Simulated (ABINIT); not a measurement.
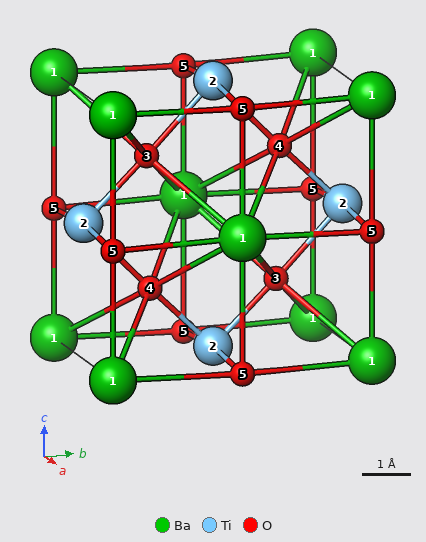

The input geometry (ball-and-stick view of the cell 2 times as large as that of the calculation, set on its symmetry axes, seen slightly off an axis; atoms are numbered from 1 in the order of the input).

Run report: BaTiO$_{3}$, effective mass calculation (part 1 of 3)

The run: effective mass calculation of BaTiO$_{3}$ (Amm2, 5 atoms in the cell). Method and program: Kohn-Sham DFT of a periodic cell, LDA, PseudoDojo NC SR LDA v0.4.1 standard, no spin polarisation (ABINIT 10.8.3).

The structure derives from an entry of the Crystallography Open Database.

### Input
```
ndtset 3

pp_dirpath "./"
pseudos "Ba.upf, Ti.upf, O.upf"

acell 3.9855 4.0178203211 4.0178203211 Angstrom
rprim
     1.0000000000     0.0000000000     0.0000000000
     0.0000000000     0.7060793598     0.7081327119
     0.0000000000    -0.7060793598     0.7081327119
ntypat 3
znucl 56 22 8
natom 5
typat 1 2 3 3 3
chkprim 0
chksymtnons 0
tolsym 1.0e-6
xred
            0.0            0.0            0.0
            1/2   0.5124000000   0.5124000000
            1/2   0.9918400000   0.5052400000
            1/2   0.5052400000   0.9918400000
            0.0   0.4874000000   0.4874000000

ecut 35.0

ixc 7

occopt 1

nstep 80
diemac 6.0

iomode 3
prteig 0
prtebands 0

kptopt1 1
ngkpt1 5 5 5
nshiftk1 1
shiftk1 0.0 0.0 0.0
nband1 20
tolvrs1 1.0e-14
prtden1 1
prtwf1 0

kptopt2 0
nkpt2 2
kpt2
  0.4000000000 0.4000000000 0.4000000000
  0.0 0.0 0.0
istwfk2 2*1
nband2 26
getden2 1
kptopt3 0
nkpt3 2
kpt3
  0.4000000000 0.4000000000 0.4000000000
  0.0 0.0 0.0
istwfk3 2*1
nband3 26
getden3 1

iscf2 -2
nbdbuf2 2
tolwfr2 1.0e-20
nstep2 200

iscf3 -3
getwfk3 2
rfelfd3 2
rfdir3 1 1 1
nqpt3 1
qpt3 0.0 0.0 0.0
tolwfr3 1.0e-20
nbdbuf3 2
nstep3 200
efmas3 1
efmas_bands3 20 20 21 21
efmas_calc_dirs3 1
efmas_n_dirs3 5
efmas_dirs3
  1 0 0
  0 1 0
  0 0 1
  1 1 0
  1 1 1
efmas_ntheta3 100
prtwf3 0
prtden3 0
prtpot3 0
```

Command:
```bash
abinit run.abi > log 2>&1
```

### Log
```
.Version 10.8.3 of ABINIT
 DATASET    1 : space group Am m 2 (# 38); Bravais oC (1-face-center ortho.)
================================================================================
 Values of the parameters that define the memory need for DATASET  1.
     intxc =       0    ionmov =       0      iscf =       7    lmnmax =       6
     lnmax =       6     mgfft =      45  mpssoang =       3    mqgrid =    3001
     natom =       5  nloc_mem =       1    nspden =       1   nspinor =       1
    nsppol =       1      nsym =       4    n1xccc =    2501    ntypat =       3
    occopt =       1   xclevel =       1
       mpw =        4311          nfft =       91125          nkpt =          27
================================================================================
================================================================================

 DATASET    2 : space group Am m 2 (# 38); Bravais oC (1-face-center ortho.)
================================================================================
 Values of the parameters that define the memory need for DATASET  2.
     intxc =       0    ionmov =       0      iscf =      -2    lmnmax =       6
     lnmax =       6     mgfft =      45  mpssoang =       3    mqgrid =    3001
     natom =       5  nloc_mem =       1    nspden =       1   nspinor =       1
    nsppol =       1      nsym =       4    n1xccc =    2501    ntypat =       3
    occopt =       1   xclevel =       1
       mpw =        4333          nfft =       91125          nkpt =           2
================================================================================
================================================================================

 DATASET    3 : space group Am m 2 (# 38); Bravais oC (1-face-center ortho.)
================================================================================
 Values of the parameters that define the memory need for DATASET  3 (RF).
     intxc =       0      iscf =      -3    lmnmax =      18     lnmax =       6
     mgfft =      45  mpssoang =       3    mqgrid =    3001     natom =       5
  nloc_mem =       1    nspden =       1   nspinor =       1    nsppol =       1
      nsym =       4    n1xccc =    2501    ntypat =       3    occopt =       1
   xclevel =       1
      nfft =       91125          nkpt =           2
================================================================================
================================================================================

--------------------------------------------------------------------------------
------------- Echo of variables that govern the present computation ------------
--------------------------------------------------------------------------------
 -outvars: echo values of preprocessed input variables --------
            acell      7.5315034748E+00  7.5925800300E+00  7.5925800300E+00 Bohr
              amu      1.37327000E+02  4.78800000E+01  1.59994000E+01
          chkprim           0
      chksymtnons           0
           diemac      6.00000000E+00
             ecut      3.50000000E+01 Hartree
           getden1          0
           getden2          1
           getden3          1
           getwfk1          0
           getwfk2          0
           getwfk3          2
             iscf1          7
             iscf2         -2
             iscf3         -3
              ixc           7
           jdtset        1    2    3
           kptopt1          1
           kptopt2          0
           kptopt3          0
         kptrlatt        5    0    0      0    5    0      0    0    5
          kptrlen1     3.76575174E+01
          kptrlen2     3.00000000E+01
          kptrlen3     3.00000000E+01
            natom           5
            nband1         20
            nband2         26
            nband3         26
           nbdbuf1          0
           nbdbuf2          2
           nbdbuf3          2
           ndtset           3
            ngfft          45      45      45
             nkpt1         27
             nkpt2          2
             nkpt3          2
             nqpt1          0
             nqpt2          0
             nqpt3          1
            nstep1         80
            nstep2        200
            nstep3        200
             nsym           4
           ntypat           3
        optdriver1          0
        optdriver2          0
        optdriver3          1
           prtden1          1
           prtden2          1
           prtden3          0
        prtebands           0
           prteig           0
            prtwf1          0
            prtwf2          1
            prtwf3          0
           rfelfd1          0
           rfelfd2          0
           rfelfd3          2
            rprim      1.0000000000E+00  0.0000000000E+00  0.0000000000E+00
                       0.0000000000E+00  7.0607935980E-01  7.0813271190E-01
                       0.0000000000E+00 -7.0607935980E-01  7.0813271190E-01
           shiftk1     0.00000000E+00  0.00000000E+00  0.00000000E+00
           shiftk2     5.00000000E-01  5.00000000E-01  5.00000000E-01
           shiftk3     5.00000000E-01  5.00000000E-01  5.00000000E-01
          spgroup          38
           tolsym      1.00000000E-06
           tolvrs1     1.00000000E-14
           tolvrs2     0.00000000E+00
           tolvrs3     0.00000000E+00
           tolwfr1     0.00000000E+00
           tolwfr2     1.00000000E-20
           tolwfr3     1.00000000E-20
            typat      1  2  3  3  3
           useylm1          0
           useylm2          0
           useylm3          1
           xangst      0.0000000000E+00  0.0000000000E+00  0.0000000000E+00
                       1.9927500000E+00 -4.9833444002E-17  2.9157097199E+00
                       1.9927500000E+00  1.3804355401E+00  4.2594171619E+00
                       1.9927500000E+00 -1.3804355401E+00  4.2594171619E+00
                       0.0000000000E+00  1.4082955070E-18  2.7734522199E+00
            xcart      0.0000000000E+00  0.0000000000E+00  0.0000000000E+00
                       3.7657517374E+00 -9.4171561074E-17  5.5098928333E+00
                       3.7657517374E+00  2.6086451052E+00  8.0491318919E+00
                       3.7657517374E+00 -2.6086451052E+00  8.0491318919E+00
                       0.0000000000E+00  2.6612928127E-18  5.2410651189E+00
             xred      0.0000000000E+00  0.0000000000E+00  0.0000000000E+00
                       5.0000000000E-01  5.1240000000E-01  5.1240000000E-01
                       5.0000000000E-01  9.9184000000E-01  5.0524000000E-01
                       5.0000000000E-01  5.0524000000E-01  9.9184000000E-01
                       0.0000000000E+00  4.8740000000E-01  4.8740000000E-01
            znucl       56.00000   22.00000    8.00000

================================================================================

 chkinp: Checking input parameters for consistency, jdtset=   1.

 chkinp: Checking input parameters for consistency, jdtset=   2.

 chkinp: Checking input parameters for consistency, jdtset=   3.

================================================================================
== DATASET  1 ==================================================================

--- !DatasetInfo
iteration_state: {dtset: 1, }
dimensions: {natom: 5, nkpt: 27, mband: 20, nsppol: 1, nspinor: 1, nspden: 1, mpw: 4311, }
cutoff_energies: {ecut:  35.0, pawecutdg:  -1.0, }
electrons: {nelect:   4.00000000E+01, charge:   0.00000000E+00, occopt:   1.00000000E+00, tsmear:   1.00000000E-02, }
meta: {optdriver: 0, ionmov: 0, optcell: 0, iscf: 7, paral_kgb: 0, }
...

 Exchange-correlation functional for the present dataset will be:
  LDA: Perdew-Wang 92 LSD fit to Ceperley-Alder data - ixc=7
  J.P.Perdew and Y.Wang, PRB 45, 13244 (1992)

 Real(R)+Recip(G) space primitive vectors, cartesian coordinates (Bohr,Bohr^-1):
 R(1)=  7.5315035  0.0000000  0.0000000  G(1)=  0.1327756  0.0000000  0.0000000
 R(2)=  0.0000000  5.3609640  5.3765543  G(2)=  0.0000000  0.0932668  0.0929964
 R(3)=  0.0000000 -5.3609640  5.3765543  G(3)=  0.0000000 -0.0932668  0.0929964
 Unit cell volume ucvol=  4.3416880E+02 bohr^3
 Angles (23,13,12)=  8.98336200E+01  9.00000000E+01  9.00000000E+01 degrees

 getcut: wavevector=  0.0000  0.0000  0.0000  ngfft=  45  45  45
         ecut(hartree)=     35.000   => boxcut(ratio)=   2.17604

--- Pseudopotential description ------------------------------------------------
- pspini: atom type   1  psp file is ./Ba.upf
  56.00000  10.00000  180309                  znucl, zion, pspdat
12 -1012 2 -1 1912                            pspcod,pspxc,lmax,lloc,mmax
     nproj     2     2     2

- pspini: atom type   2  psp file is ./Ti.upf
  22.00000  12.00000  180309                  znucl, zion, pspdat
12 -1012 2 -1 1568                            pspcod,pspxc,lmax,lloc,mmax
     nproj     2     2     2

- pspini: atom type   3  psp file is ./O.upf
   8.00000   6.00000  201201                  znucl, zion, pspdat
12 -1012 2 -1 926                             pspcod,pspxc,lmax,lloc,mmax
     nproj     2     2     1

   2.38488445E+03                                ecore*ucvol(ha*bohr**3)
--------------------------------------------------------------------------------

================================================================================

--- !BeginCycle
iteration_state: {dtset: 1, }
solver: {iscf: 7, nstep: 80, nline: 4, wfoptalg: 0, }
tolerances: {tolvrs: 1.00E-14, }
...

     iter   Etot(hartree)      deltaE(h)  residm     vres2
 ETOT  1  -136.78002165570    -1.368E+02 2.474E-01 1.392E+03
 ETOT  2  -133.54517384268     3.235E+00 8.450E-02 1.466E+04
 ETOT  3  -137.32250197547    -3.777E+00 5.195E-02 2.213E+02
 ETOT  4  -137.34303846849    -2.054E-02 8.013E-02 1.854E+02
 ETOT  5  -137.38712271644    -4.408E-02 4.964E-03 3.243E+01
 ETOT  6  -137.39196104757    -4.838E-03 4.144E-03 8.851E+00
 ETOT  7  -137.39267943353    -7.184E-04 5.326E-04 4.919E+00
 ETOT  8  -137.39366513522    -9.857E-04 2.005E-04 3.040E-01
 ETOT  9  -137.39376989197    -1.048E-04 8.571E-05 2.016E-02
 ETOT 10  -137.39377844969    -8.558E-06 2.456E-05 4.693E-03
 ETOT 11  -137.39378026282    -1.813E-06 9.454E-06 2.473E-03
 ETOT 12  -137.39378152565    -1.263E-06 3.246E-06 1.332E-04
 ETOT 13  -137.39378176182    -2.362E-07 1.159E-06 6.207E-05
 ETOT 14  -137.39378182411    -6.229E-08 4.916E-07 5.929E-05
 ETOT 15  -137.39378186664    -4.253E-08 1.485E-07 1.731E-07
 ETOT 16  -137.39378187533    -8.693E-09 7.568E-08 2.199E-06
 ETOT 17  -137.39378187881    -3.480E-09 1.571E-08 1.465E-06
 ETOT 18  -137.39378188011    -1.301E-09 1.193E-08 1.228E-06
 ETOT 19  -137.39378188068    -5.725E-10 2.471E-09 4.647E-07
 ETOT 20  -137.39378188091    -2.254E-10 1.845E-09 6.230E-08
 ETOT 21  -137.39378188098    -7.475E-11 3.988E-10 1.267E-08
 ETOT 22  -137.39378188101    -2.964E-11 2.841E-10 5.954E-10
 ETOT 23  -137.39378188102    -7.674E-12 6.434E-11 4.950E-10
 ETOT 24  -137.39378188102    -6.537E-13 4.496E-11 3.185E-10
 ETOT 25  -137.39378188103    -4.434E-12 1.046E-11 1.277E-10
 ETOT 26  -137.39378188102     1.819E-12 7.174E-12 1.046E-10
 ETOT 27  -137.39378188102     7.674E-13 1.700E-12 1.613E-10
 ETOT 28  -137.39378188103    -3.382E-12 1.144E-12 1.461E-10
 ETOT 29  -137.39378188102     2.586E-12 2.736E-13 5.020E-11
 ETOT 30  -137.39378188103    -1.137E-12 1.892E-13 1.195E-11
 ETOT 31  -137.39378188103    -5.684E-14 4.417E-14 2.853E-12
 ETOT 32  -137.39378188103    -2.416E-12 2.996E-14 1.857E-12
 ETOT 33  -137.39378188103     2.643E-12 7.056E-15 1.875E-12
 ETOT 34  -137.39378188102     1.677E-12 4.846E-15 5.433E-14
 ETOT 35  -137.39378188102     3.126E-13 1.115E-15 4.965E-14
 ETOT 36  -137.39378188102    -9.379E-13 7.684E-16 6.038E-14
 ETOT 37  -137.39378188102     3.638E-12 1.793E-16 8.448E-15

 At SCF step   37       vres2   =  8.45E-15 < tolvrs=  1.00E-14 =>converged.

 Cartesian components of stress tensor (hartree/bohr^3)
  sigma(1 1)=  3.30567093E-04  sigma(3 2)=  0.00000000E+00
  sigma(2 2)=  3.24177648E-04  sigma(3 1)=  0.00000000E+00
  sigma(3 3)=  3.45875371E-04  sigma(2 1)=  0.00000000E+00
```
